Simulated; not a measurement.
# Single-point calculation, with input and output: Ti

System: Ti (C2/c, 6 atoms in the cell).
Method: DFT PBE, scalar-relativistic, plane waves, PAW, PAW set soft_1, no spin polarisation.

The structure derives from a Materials Project entry. Figures and captions count atoms from 1; the log counts them from 0 in places.

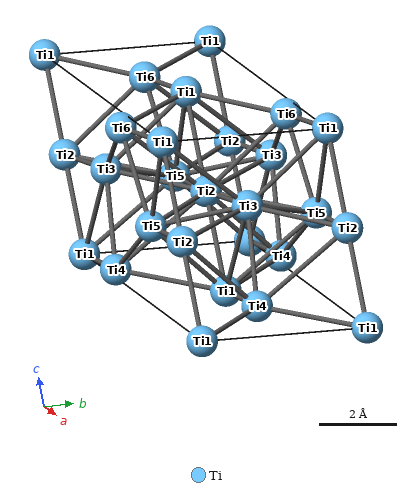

The input geometry (ball-and-stick view of the cell 2 times as large as that of the calculation, set on its symmetry axes, seen slightly off an axis; atoms are numbered from 1 in the order of the input). Near neighbours in the crystal (not all of them lie inside the picture): Ti has 14 Ti at 2.83 to 3.14 Å; Ti has 11 Ti at 2.65 to 3.14 Å.

Summary

```csv
quantity,value
outcome,converged
space group (tolerance 0.01 Å),C2/c (15)
electrons treated,72
free energy,−14997.9850 eV
Fermi energy,13.342 eV
gap on the k-point mesh,none (metallic)
pressure,0.15 GPa
largest force (length of the vector),0.332 eV/Å
hardware,"4 threads of Intel Xeon (Sapphire Rapids), 32 GiB of memory available, shared host"
wall time,24 s (CPU time 93 s)
peak memory,1.4 GiB
```

Input file
```yaml
crystal:
  lattice:
    - [-4.5790987815, 0.0, 0.0]
    - [-2.2895493907, 3.9656158712, 2.8317615652]
    - [-2.2895493907, 3.9656158712, -2.8317615652]
  atoms:
    - { symbol: Ti, position: [0.0, 0.0, 0.0] }
    - { symbol: Ti, position: [0.0, 0.5, 0.5] }
    - { symbol: Ti, position: [0.6976771355, 0.5708322808, 0.0958343858] }
    - { symbol: Ti, position: [0.6356561979, 0.0708322808, 0.5958343858] }
    - { symbol: Ti, position: [0.3643438021, 0.4291677192, 0.9041656142] }
    - { symbol: Ti, position: [0.3023228645, 0.9291677192, 0.4041656142] }
basis:
  ecutwfc: 520.0
kpoints:
  mp_grid: { grid: [10, 10, 10] }
hamiltonian:
  xc: pbe
  pseudopotentials: { kind: paw, paw: { folder: soft_1 } }
scf:
  occupations: { method: gaussian, width: 0.15 }
output:
  forces: true
  stress: true
  eigenvalues: true
  write_density: true
  write_potential: true
  elf: true
  volumetric_format: npy
```

Launched with:
```bash
dft run input.yaml --threads 4 --pin off --max-ram 8192MiB --backend cpu --events-out ev --progress --plain --runs-dir out
```

Log
```
Engine: dft, x86_64-unknown-linux-gnu
Pseudopotentials: kind: paw
Pseudopotential: Ti, paw, valence charge 12, recommended cutoff 420 eV (normal), [file]
Functional definition: PBE
  parameter kappa = 0.804
  parameter beta = 0.06672455060314922
  exchange = pbe_x(kappa = kappa, mu = beta*pi^2/3)
  correlation = pbe_c(beta = beta)
Crystal: 6 atoms, lattice volume = 102.844 Å³
Basis set: ecut = 520 eV, 2749 PW (Γ), exchange–correlation on 72×90×90 points (8 copies of the dense FFT grid, shifted against one another)
Bands: 44, of which v1, the nominal top of the filled ones, is band 36 counted from 1 (35 counted from 0)
Symmetry: 4 space group operations
Space group: C2/c (ITA 15), of the structure as read, at distance tolerance 4.7e-5 Å
k-points: 282 of 1000
Non-local potential: Ti, projectors of the file, l = 0: 3, l = 1: 2, l = 2: 3, l = 3: 1
PAW form: soft (Blöchl's): semilocal exchange-correlation on the pseudo side does not see the compensation charge
PAW one-centre angular grid: Ti, 590 points (default); XC on 64 Gauss nodes
Initial density: superposition of atomic densities (chi_scale 0.1, normalization cell)
Initial wavefunctions: pseudopotential atomic-orbital guess
Functional: x = pbe(κ = 0.804, μ = 0.2195149727645171), c = pbe(β = 0.06672455060314922)
SCF iter   1: F=—  HF=-14999.224547 eV  |F-HF|=—  |Δ(HF+E_count)|=         —  Δρ=5.95e-2  dr2=4.02e0  ethr=3.10e-3  ⟨swp⟩=6.1  Hψ=43212  notcnv=0
preconditioner: auto → Kerker (q_TF=auto, 2.571 Å⁻¹)  [metal: Δε(μ)=0.003 eV  Ē_g=2.711 eV  σ=0.150 eV  W_gap=0.01  n_scr=24 (ndim 8)  ℏωp=17.9 eV  f_vac=0.000  D(μ)=4.98/eV (n_scr^D=46)]
SCF iter   2: F=—  HF=-14998.222080 eV  |F-HF|=—  |Δ(HF+E_count)|=    1.00e0  Δρ=2.64e-2  dr2=8.41e-1  ethr=3.10e-3  ⟨swp⟩=2.9  Hψ=21277  notcnv=0  defer=288
SCF iter   3: F=—  HF=-14997.984760 eV  |F-HF|=—  |Δ(HF+E_count)|=   2.37e-1  Δρ=5.95e-3  dr2=3.44e-2  ethr=1.17e-3  ⟨swp⟩=2.1  Hψ=17141  notcnv=0  defer=288
SCF iter   4: F=—  HF=-14997.985091 eV  |F-HF|=—  |Δ(HF+E_count)|=   3.31e-4  Δρ=1.63e-3  dr2=3.77e-3  ethr=4.78e-5  ⟨swp⟩=2.0  Hψ=16977  notcnv=0  defer=285
SCF iter   5: F=—  HF=-14997.984941 eV  |F-HF|=—  |Δ(HF+E_count)|=   1.50e-4  Δρ=4.40e-4  dr2=2.11e-4  ethr=5.23e-6  ⟨swp⟩=1.7  Hψ=12714  notcnv=0  defer=285
SCF iter   6: F=—  HF=-14997.984951 eV  |F-HF|=—  |Δ(HF+E_count)|=   1.04e-5  Δρ=8.98e-5  dr2=1.30e-5  ethr=2.93e-7  ⟨swp⟩=2.0  Hψ=14947  notcnv=0  defer=285
SCF iter   7: F=—  HF=-14997.984978 eV  |F-HF|=—  |Δ(HF+E_count)|=   2.74e-5  Δρ=1.69e-5  dr2=3.61e-7  ethr=1.80e-8  ⟨swp⟩=1.7  Hψ=12903  notcnv=0  defer=284
SCF iter   8: F=—  HF=-14997.984978 eV  |F-HF|=—  |Δ(HF+E_count)|=   3.57e-9  Δρ=7.46e-6  dr2=1.06e-7  ethr=1.39e-10  ⟨swp⟩=13.2  Hψ=76351  notcnv=0
SCF iter   9: F=-14997.984978 eV  HF=-14997.984978 eV  |F-HF|=3.39e-9  |Δ(HF+E_count)|=   7.60e-9  Δρ=1.73e-6  dr2=3.89e-9  ethr=1.39e-10  ⟨swp⟩=6.2  Hψ=58309  notcnv=0
SCF 1 converged in 9 iterations: F = -14997.984978 eV  dr2 = 3.89e-9
  greatest PAW one-centre occupation: 0.999 electrons in one spin orbital (limit 2), on the Ti atom at site 1 (counted from 0), in its partial waves of l = 0
SCF converged after 9 iterations
Free energy (F): -14997.984978 eV
Harris-Foulkes:  -14997.984978 eV  (|F-HF|=3.39e-9)
Internal energy: -14997.915073 eV  (E = F + TS)
E sigma→0 (E₀):  -14997.950026 eV
Entropy (-TS):   -0.069905 eV (-11.651 meV/atom)
Fermi energy:    13.341967 eV
--- Per-component energies (eV) ---
  E_band       = -937.839677
  E_kinetic    = 1688.747206
  E_local      = -5217.750905  (includes V_loc(G=0)·N_el)
  E_nonlocal   = 363.974613
  E_hartree    = 2072.670332
  E_xc         = -697.445952
  E_vxc        = -873.409112  (∫ρ·V_xc dr)
  E_paw        = -6253.812302  (= ΣΔE_a)
  E_vpaw       = -1044.740105  (= ΣTr[D̂ρ^β])
  E_aug_tail   = -0.000174  (compensation charges beyond the density's cutoff)
  E_ewald      = -6954.297892
  E_smearing   = -0.069905  (= −TS)
  E_closure    = -0.000000  (closes the sum)
  Σ components = -14997.984978   (vs F -14997.984978, Δ=0.00e0)
--- Forces (eV/Å), atoms counted from 1 ---
  atom   1  Ti     0.08520297    -0.00000000    -0.00000000
  atom   2  Ti    -0.08520297     0.00000000     0.00000000
  atom   3  Ti     0.22488668    -0.18425011     0.16133893
  atom   4  Ti    -0.22488668    -0.18425011     0.16133893
  atom   5  Ti     0.22488668     0.18425011    -0.16133893
  atom   6  Ti    -0.22488668     0.18425011    -0.16133893
  max |Σ_I F_I| component: 5.55e-17 eV/Å
--- Stress (GPa, compression-positive) ---
        1.306601      -0.000000      -0.000000
       -0.000000      -0.579660      -0.090600
       -0.000000      -0.090601      -0.263106
  P = ⅓ Tr σ = 0.1546 GPa (1.546 kbar)
--- Band table (eV; the first three rows and the last of 282) ---
  k-point 0: bands = ["-43.4105", "-43.3354", "-43.1989", "-43.1120", "-43.0522", "-43.0471", "-19.8658", "-19.8197", "-19.7842", "-19.7475", "-19.6867", "-19.6859", "-19.6375", "-19.6370", "-19.5945", "-19.4721", "-19.3992", "-19.3778", "-19.2524", "-19.2004", "-19.1427", "-19.1149", "-19.0848", "-19.0683", "7.3052", "10.9125", "11.2976", "11.4898", "11.8039", "12.1037", "12.5205", "12.6458", "12.6841", "12.7995", "12.8677", "12.9526", "13.3509", "13.6824", "14.0569", "14.1212", "14.2707", "14.5791", "14.5964", "14.6891"]
  k-point 1: bands = ["-43.4083", "-43.3368", "-43.1976", "-43.1157", "-43.0509", "-43.0468", "-19.8567", "-19.8117", "-19.7882", "-19.7585", "-19.6891", "-19.6688", "-19.6601", "-19.6009", "-19.5827", "-19.4711", "-19.4112", "-19.3872", "-19.2452", "-19.2131", "-19.1533", "-19.1199", "-19.0857", "-19.0701", "7.3911", "10.9380", "11.2282", "11.5287", "11.8123", "12.1141", "12.4283", "12.5283", "12.6515", "12.7756", "12.8470", "12.9761", "13.4539", "13.7028", "14.0261", "14.1706", "14.2474", "14.5528", "14.6255", "14.7153"]
  k-point 2: bands = ["-43.4019", "-43.3409", "-43.1937", "-43.1256", "-43.0482", "-43.0461", "-19.8337", "-19.7993", "-19.7943", "-19.7600", "-19.7184", "-19.6380", "-19.6364", "-19.5683", "-19.5503", "-19.4697", "-19.4363", "-19.4136", "-19.2505", "-19.2301", "-19.1838", "-19.1327", "-19.0880", "-19.0751", "7.6440", "10.8566", "11.1687", "11.6253", "11.8501", "12.1219", "12.1910", "12.3546", "12.5415", "12.7361", "12.7638", "13.0109", "13.6457", "13.8069", "13.9505", "14.1839", "14.2817", "14.5489", "14.6920", "14.7573"]
  k-point 281: bands = ["-43.3804", "-43.3472", "-43.1509", "-43.1199", "-43.0947", "-43.0648", "-19.8970", "-19.8020", "-19.7751", "-19.7451", "-19.7159", "-19.6057", "-19.5696", "-19.5148", "-19.4937", "-19.4439", "-19.4188", "-19.3833", "-19.2948", "-19.2741", "-19.2358", "-19.2264", "-19.1058", "-19.0856", "9.9410", "10.3157", "10.8241", "11.0699", "11.1486", "12.0324", "12.1840", "12.4372", "12.7490", "12.9748", "13.0678", "13.2178", "13.3809", "13.4800", "13.6643", "13.8261", "14.1557", "14.3745", "14.4923", "14.6370"]
```

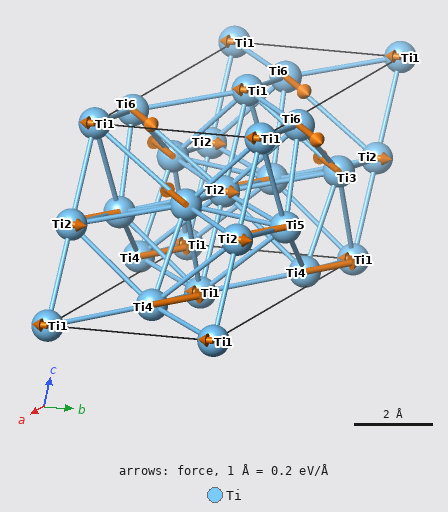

Forces on the atoms as orange arrows (ball-and-stick view of the cell 2 times as large as that of the calculation, set on its symmetry axes, seen slightly off an axis; atoms are numbered from 1 in the order of the input). The largest act on Ti3, Ti4, Ti5, Ti6 (0.33 eV/Å). The geometry is not a stationary point of this energy.

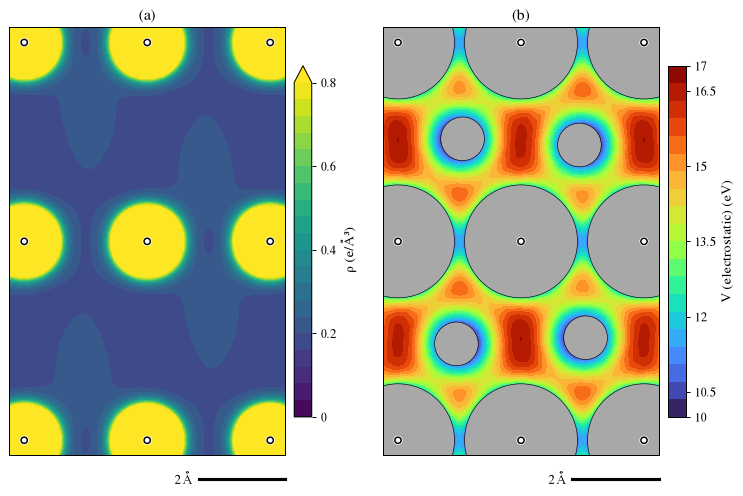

(a) valence charge density (pseudo); (b) electrostatic potential energy of an electron on the (110) plane of the conventional cell. Circles mark the nuclei in the plane (Ti). Grey discs, where drawn, cover atomic cores. The section cuts through Ti sites. Ti–Ti (2.83 Å): ρ is about 0.19 e/Å³ halfway. Away from the nuclei the density in this plane falls to 0.17 e/Å³ at its lowest. Outside the cores the potential energy rises away from the atoms and is highest about 1.9 Å from the nearest atoms; outside the discs it spans about 6 eV, and its zero is arbitrary. In a PAW calculation such maps are meaningful between the atoms, not at the nuclei.

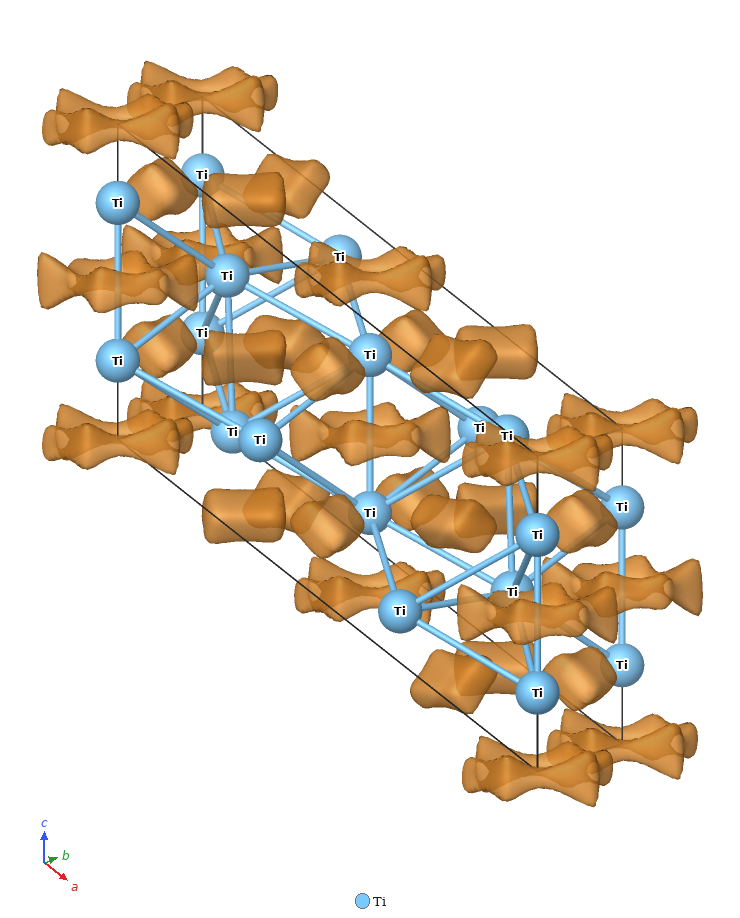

Isosurface of the electron localisation function at 0.55 (orange), seen slightly off an axis. Core shells and regions of very low density are left out. Sticks mark near contacts. The outline is the cell set on symmetry axes. Profiles from the grid: Ti–Ti (2.65 Å): the ELF is about 0.10 at the midpoint; no localised pair between them. Ti–Ti (2.83 Å): the ELF is about 0.15 at the midpoint; no localised pair between them.

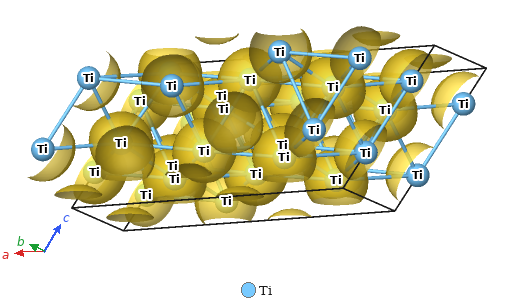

Isosurface of the valence electron density at 0.3 e/Å³ (yellow), seen at an oblique angle. Sticks mark near contacts. The outline is the cell set on symmetry axes. At this value the density breaks into separate islands; it holds about 80 % of the electrons treated as valence (semicore included). It is pinched off along the Ti–Ti (2.65 Å), Ti–Ti (2.83 Å), Ti–Ti (2.93 Å) and Ti–Ti (2.97 Å) contacts. On the grid the lowest density along these lines, outside the cores, is 0.21 e/Å³ (Ti–Ti, 2.65 Å), 0.19 e/Å³ (Ti–Ti, 2.83 Å), 0.19 e/Å³ (Ti–Ti, 2.93 Å) and 0.19 e/Å³ (Ti–Ti, 2.97 Å).
